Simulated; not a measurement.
## GeHCl2F: geometry relaxation

GeHCl2F, computed with RKS PBE0-D4/def2-SVP.

The input holds or restrains some coordinates.

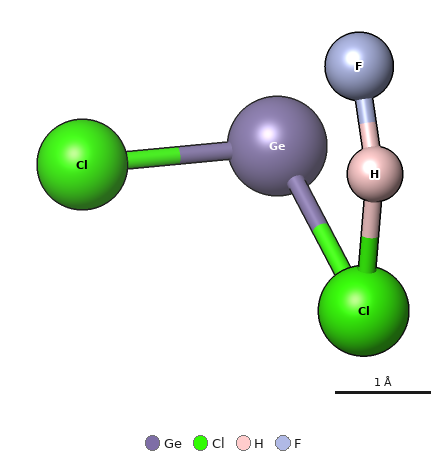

**Figure 1.** The structure as given in the input (ball-and-stick view, seen at a tilt). Sticks mark near contacts.

The input
```yaml
crystal:
  periodic: [false, false, false]
  atoms:
    - {symbol: Ge, position_ang: [-0.242300, -1.212000, -0.085700]}
    - {symbol: Cl, position_ang: [1.882900, -1.281400, 0.184300]}
    - {symbol: Cl, position_ang: [-0.336700, 0.799100, -1.411300]}
    - {symbol: H, position_ang: [-0.594700, 1.052900, 0.123600]}
    - {symbol: F, position_ang: [-0.709200, 0.641400, 1.189200]}
basis:
  gaussian: {orbitals: def2-SVP}
hamiltonian: {xc: pbe0, dispersion: d4}
relax: {f_tol: 0.04, max_steps: 150, escape_saddle: false, constraints: [{distance: [0, 3]}, {distance: [0, 4]}, {distance: [3, 4]}]}
```

Hardware: 4 threads of AMD EPYC, 31 GiB of memory available, shared host.

Launched with:
```bash
dft run in.yaml --threads 4 --pin off --events-out ev --progress --plain --max-ram 9574MiB
```

Output
```
Functional definition: PBE0
  name "PBE0"
  cite "Adamo & Barone, J. Chem. Phys. 110, 6158 (1999) doi:10.1063/1.478522"
  cite "Perdew, Burke & Ernzerhof, Phys. Rev. Lett. 77, 3865 (1996) doi:10.1103/PhysRevLett.77.3865"
  parent pbe
  parameter a = 0.25
  parameter kappa = 0.804
  parameter beta = 0.06672455060314922
  exchange = (1 - a)*pbe_x(kappa = kappa, mu = beta*pi^2/3) + a*exact_x
  correlation = pbe_c(beta = beta)
872 factors; integrals over basis functions are off by at most 3.6e-4 eV
mean field evaluation 1: about -84261.7515 eV, gradient 3.3e1 eV
mean field evaluation 2: about -84256.9979 eV, gradient 6.3e1 eV
mean field evaluation 4: about -84263.7447 eV, gradient 2.2e0 eV
mean field evaluation 8: about -84263.7675 eV, gradient 8.6e-2 eV
mean field evaluation 16: about -84263.7676 eV, gradient 5.5e-5 eV
mean field -84263.76756415 eV, -3096.6363419495 hartree, gradient 5.5e-5 eV, S^2 0.000000; 0 other end points of the search recorded, 0 dependent functions left out
the calculation of the forces begins
reference -84263.76758377 eV, -3096.6363426706 hartree; 38, 38 occupied and 49, 49 virtual orbitals, 872 factors
relax step   1: F+E_penalty+E_count = -84263.89315789 eV  Δ(F+E_penalty+E_count) = +0.000e0 eV  max|allowed force component| = 6.578e-1 eV/Å  Δτ_max = 0.0000 Å  (26 SCF iters, accepted)
  distance Ge 0 - H 3 held at 2.301687 Å   reaction = -1.3718e-1 eV/Å
  distance Ge 0 - F 4 held at 2.297489 Å   reaction = +8.4191e-1 eV/Å
  distance H 3 - F 4 held at 1.148018 Å   reaction = +1.9202e0 eV/Å
these checks for a lower state are left out or cut short: starts, cluster_reference, orbital_swaps, neighbouring_geometries, increment
872 factors; integrals over basis functions are off by at most 3.7e-4 eV
mean field -84263.79794529 eV, -3096.6374584358 hartree, gradient 9.3e-6 eV, S^2 0.000000; 0 other end points of the search recorded, 0 dependent functions left out
the calculation of the forces begins
reference -84263.79796492 eV, -3096.6374591572 hartree; 38, 38 occupied and 49, 49 virtual orbitals, 872 factors
relax step   2: F+E_penalty+E_count = -84263.92366424 eV  Δ(F+E_penalty+E_count) = -3.051e-2 eV  max|allowed force component| = 2.967e-1 eV/Å  Δτ_max = 0.0342 Å  (30 SCF iters, accepted)
  distance Ge 0 - H 3 held at 2.301687 Å   reaction = -1.1008e-1 eV/Å
  distance Ge 0 - F 4 held at 2.297489 Å   reaction = +8.3708e-1 eV/Å
  distance H 3 - F 4 held at 1.148018 Å   reaction = +2.0903e0 eV/Å
these checks for a lower state are left out or cut short: starts, cluster_reference, orbital_swaps, neighbouring_geometries, increment
872 factors; integrals over basis functions are off by at most 3.8e-4 eV
mean field -84263.80924521 eV, -3096.6378737003 hartree, gradient 9.6e-6 eV, S^2 0.000000; 0 other end points of the search recorded, 0 dependent functions left out
the calculation of the forces begins
reference -84263.80926489 eV, -3096.6378744234 hartree; 38, 38 occupied and 49, 49 virtual orbitals, 872 factors
relax step   3: F+E_penalty+E_count = -84263.93468506 eV  Δ(F+E_penalty+E_count) = -1.102e-2 eV  max|allowed force component| = 8.853e-2 eV/Å  Δτ_max = 0.0371 Å  (30 SCF iters, accepted)
  distance Ge 0 - H 3 held at 2.301687 Å   reaction = -1.2847e-1 eV/Å
  distance Ge 0 - F 4 held at 2.297489 Å   reaction = +7.7866e-1 eV/Å
  distance H 3 - F 4 held at 1.148018 Å   reaction = +2.3550e0 eV/Å
these checks for a lower state are left out or cut short: starts, cluster_reference, orbital_swaps, neighbouring_geometries, increment
872 factors; integrals over basis functions are off by at most 3.8e-4 eV
mean field evaluation 32: about -84263.7994 eV, gradient 7.2e-3 eV
mean field -84263.80979781 eV, -3096.6378940079 hartree, gradient 1.0e-5 eV, S^2 0.000000; 0 other end points of the search recorded, 0 dependent functions left out
the calculation of the forces begins
reference -84263.80981743 eV, -3096.6378947290 hartree; 38, 38 occupied and 49, 49 virtual orbitals, 872 factors
relax step   4: F+E_penalty+E_count = -84263.93557272 eV  Δ(F+E_penalty+E_count) = -8.877e-4 eV  max|allowed force component| = 6.129e-2 eV/Å  Δτ_max = 0.0245 Å  (30 SCF iters, accepted)
  distance Ge 0 - H 3 held at 2.301687 Å   reaction = -1.5777e-1 eV/Å
  distance Ge 0 - F 4 held at 2.297489 Å   reaction = +7.6232e-1 eV/Å
  distance H 3 - F 4 held at 1.148018 Å   reaction = +2.4362e0 eV/Å
these checks for a lower state are left out or cut short: starts, cluster_reference, orbital_swaps, neighbouring_geometries, increment
872 factors; integrals over basis functions are off by at most 3.8e-4 eV
mean field -84263.81055802 eV, -3096.6379219451 hartree, gradient 1.1e-5 eV, S^2 0.000000; 0 other end points of the search recorded, 0 dependent functions left out
the calculation of the forces begins
reference -84263.81057768 eV, -3096.6379226674 hartree; 38, 38 occupied and 49, 49 virtual orbitals, 872 factors
relax step   5: F+E_penalty+E_count = -84263.93639931 eV  Δ(F+E_penalty+E_count) = -8.266e-4 eV  max|allowed force component| = 9.701e-3 eV/Å  Δτ_max = 0.0162 Å  (30 SCF iters, accepted)
  distance Ge 0 - H 3 held at 2.301687 Å   reaction = -1.4352e-1 eV/Å
  distance Ge 0 - F 4 held at 2.297489 Å   reaction = +7.4850e-1 eV/Å
  distance H 3 - F 4 held at 1.148018 Å   reaction = +2.4607e0 eV/Å
```

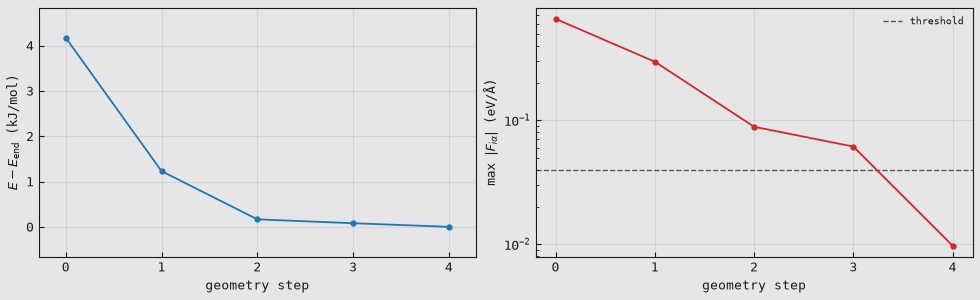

**Figure 2.** Progress of the restrained relaxation, step by step (the first geometry is step 0 here and step 1 in the log).

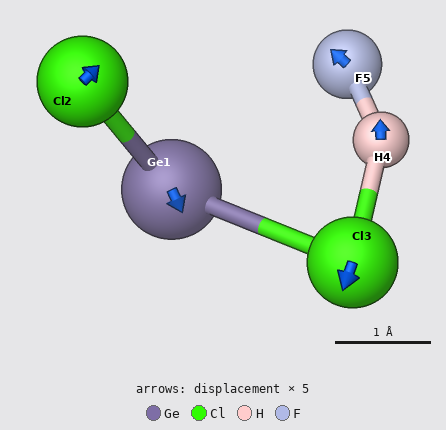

**Figure 3.** The starting structure with the displacements as blue arrows, magnified 5 times (ball-and-stick view, seen at a tilt). The two geometries are laid on each other by the best rigid fit. Cl3 moves most after the best rigid fit: 0.066 Å. Largest moves by element: Cl 0.066 Å, Ge 0.056 Å, F 0.049 Å, H 0.045 Å. Among the contacts that change: Cl3–H4 1.577 → 1.674 Å, Ge1–Cl2 2.143 → 2.179 Å, Ge1–Cl3 2.411 → 2.386 Å. Among the angles that change: Cl3–H4–F5 149.5° → 147.1°. After 4 geometry steps the energy has fallen by 4.17 kJ/mol. The largest force component goes from 0.66 to 0.0097 eV/Å. (Atoms are counted from 1 in the order of the input.)

```
872 factors; integrals over basis functions are off by at most 3.8e-4 eV
mean field -84263.81055802 eV, -3096.6379219451 hartree, gradient 1.1e-5 eV, S^2 0.000000; 1 other end points of the search recorded, 0 dependent functions left out
the calculation of the forces begins
reference -84263.81057768 eV, -3096.6379226674 hartree; 38, 38 occupied and 49, 49 virtual orbitals, 872 factors
Total energy: -84263.93641897 eV, -3096.6425472496 hartree
Atom 0 at    -0.277310    -1.202674    -0.128955 Å, force    -0.117625     0.452276     0.418092 eV/Å
Atom 1 at     1.873585    -1.244521     0.219227 Å, force     0.009701    -0.003409     0.001559 eV/Å
Atom 2 at    -0.345689     0.769813    -1.469775 Å, force    -0.000741     0.000183     0.002637 eV/Å
Atom 3 at    -0.574459     1.060997     0.163035 Å, force    -0.239499    -0.810760     2.275134 eV/Å
Atom 4 at    -0.676127     0.616385     1.216567 Å, force     0.348163     0.361710    -2.697422 eV/Å
Dipole moment:    -0.250196    -0.284886    -0.130303 e Å
```

Trajectory as extended XYZ (Å, eV, eV/Å), 5 frames, from step=1 to step=5
```
5
Properties=species:S:1:pos:R:3:forces:R:3 step=1 energy=-84263.89316
Ge   -0.2423   -1.2120   -0.0857   -0.7709   0.5907   0.3401
Cl    1.8829   -1.2814    0.1843    0.5552   0.0272   0.1120
Cl   -0.3367    0.7991   -1.4113    0.1064  -0.0850  -0.6578
H    -0.5947    1.0529    0.1236   -0.2836  -0.4648   2.1516
F    -0.7092    0.6414    1.1892    0.3929  -0.0681  -1.9458
5
Properties=species:S:1:pos:R:3:forces:R:3 step=2 energy=-84263.92366
Ge   -0.2693   -1.2157   -0.1037   -0.1793   0.6744   0.3800
Cl    1.8814   -1.2599    0.2043    0.0648  -0.0139   0.0322
Cl   -0.3357    0.7953   -1.4371    0.0045  -0.1347  -0.2967
H    -0.5972    1.0499    0.1356   -0.1458  -0.5664   2.1555
F    -0.6791    0.6304    1.2011    0.2558   0.0407  -2.2710
5
Properties=species:S:1:pos:R:3:forces:R:3 step=3 energy=-84263.93469
Ge   -0.2726   -1.2057   -0.1201   -0.0784   0.5408   0.3841
Cl    1.8843   -1.2567    0.2185   -0.0728   0.0187  -0.0089
Cl   -0.3537    0.7824   -1.4668    0.0339  -0.0885   0.0154
H    -0.5713    1.0596    0.1571   -0.2935  -0.7472   2.2039
F    -0.6866    0.6203    1.2114    0.4108   0.2763  -2.5945
5
Properties=species:S:1:pos:R:3:forces:R:3 step=4 energy=-84263.93557
Ge   -0.2759   -1.2030   -0.1396   -0.1193   0.4360   0.4665
Cl    1.8713   -1.2444    0.2352    0.0010   0.0068  -0.0244
Cl   -0.3612    0.7744   -1.4685    0.0334   0.0160  -0.0613
H    -0.5693    1.0601    0.1600   -0.2355  -0.8034   2.2771
F    -0.6649    0.6129    1.2130    0.3205   0.3446  -2.6580
5
Properties=species:S:1:pos:R:3:forces:R:3 step=5 energy=-84263.93640
Ge   -0.2773   -1.2027   -0.1290   -0.1176   0.4523   0.4181
Cl    1.8736   -1.2445    0.2192    0.0097  -0.0034   0.0016
Cl   -0.3457    0.7698   -1.4698   -0.0007   0.0002   0.0026
H    -0.5745    1.0610    0.1630   -0.2395  -0.8108   2.2751
F    -0.6761    0.6164    1.2166    0.3482   0.3617  -2.6974
```

Results in brief

- outcome: converged under the restraints of the input
- total energy: −84263.9364 eV
- mean-field energy: −84263.8106 eV
- dispersion energy: −0.1258 eV
- SCF solution under orbital rotations: stable
- largest force (length of the vector) at the end, held atoms and coordinates included: 2.744 eV/Å
- dipole moment: 1.93 D
- wall time: 2.6 s (CPU time 8.6 s)
- peak memory: 0.21 GiB
